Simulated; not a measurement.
**Run report: Si₂HS (charge −1), single-point calculation**

- system: Si₂HS, charge −1
- method: RKS B3LYP-D4/def2-TZVPPD

The geometry is a minimum found at another level. The geometry comes from this level: PBE0-D4/def2-TZVPD.

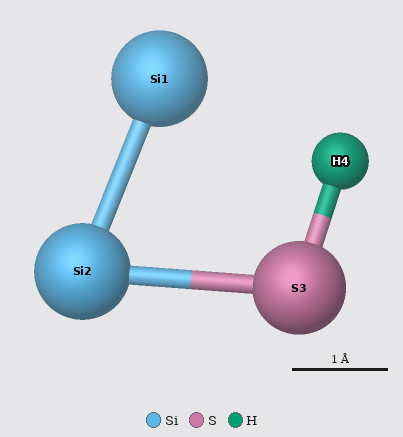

**Figure 1.** The structure (ball-and-stick view, seen on its broad side; atoms are numbered from 1 in the order of the input). Bond lengths as drawn: H–S 1.41 Å, Si–Si 2.19 Å and S–Si 2.29 Å.

## Key numbers

| quantity | value |
| --- | --- |
| outcome | converged |
| total energy | −26608.9119 eV |
| mean-field energy | −26608.6240 eV |
| dispersion energy | −0.2879 eV |
| SCF solution under orbital rotations | stable |
| hardware | 2 threads of Intel Xeon @ 2.50GHz, 11 GiB of memory available, shared host |
| wall time | 3 s (CPU time 5.6 s) |
| peak memory | 0.38 GiB |

## Input
```yaml
crystal:
  periodic: [false, false, false]
  atoms:
    - {symbol: Si, position_ang: [-1.249851, -0.238959, 0.662744]}
    - {symbol: Si, position_ang: [-0.412865, 1.560534, -0.264541]}
    - {symbol: S, position_ang: [1.137644, -0.109017, -0.508772]}
    - {symbol: H, position_ang: [0.525073, -1.212547, 0.110559]}
basis:
  gaussian: {orbitals: "def2-TZVPPD.json"}
total_charge: -1
hamiltonian: {xc: {name: B3LYP}, dispersion: d4}
```

Run as:
```bash
dft run in.yaml --threads 2 --pin off --events-out ev --progress --plain --max-ram 4352MiB
```

## Output
```
Functional definition: B3LYP
  name "B3LYP"
  cite "Stephens, Devlin, Chabalowski & Frisch, J. Phys. Chem. 98, 11623 (1994) doi:10.1021/j100096a001"
  cite "Becke, Phys. Rev. A 38, 3098 (1988) doi:10.1103/PhysRevA.38.3098"
  cite "Lee, Yang & Parr, Phys. Rev. B 37, 785 (1988) doi:10.1103/PhysRevB.37.785"
  cite "Vosko, Wilk & Nusair, Can. J. Phys. 58, 1200 (1980) doi:10.1139/p80-159"
  parameter a0 = 0.2
  parameter ax = 0.72
  parameter ac = 0.81
  exchange = (1 - a0 - ax)*slater_x + ax*b88_x + a0*exact_x
  correlation = (1 - ac)*vwn_rpa_c + ac*lyp_c
1033 factors; their error is unknown
mean field evaluation 1: about -26607.6050 eV, gradient 1.7e1 eV
mean field evaluation 2: about -26604.8667 eV, gradient 3.3e1 eV
mean field evaluation 4: about -26608.5455 eV, gradient 2.7e0 eV
mean field evaluation 8: about -26608.5758 eV, gradient 3.2e-2 eV
mean field evaluation 16: about -26608.6238 eV, gradient 6.9e-5 eV
mean field -26608.62375667 eV, -977.8488870846 hartree, gradient 6.9e-5 eV, S^2 0.000000; 0 other end points of the search recorded, 0 dependent functions left out
reference -26608.62396744 eV, -977.8488948305 hartree; 23, 23 occupied and 141, 141 virtual orbitals, 1033 factors
Total energy: -26608.91190408 eV, -977.8594763067 hartree
```
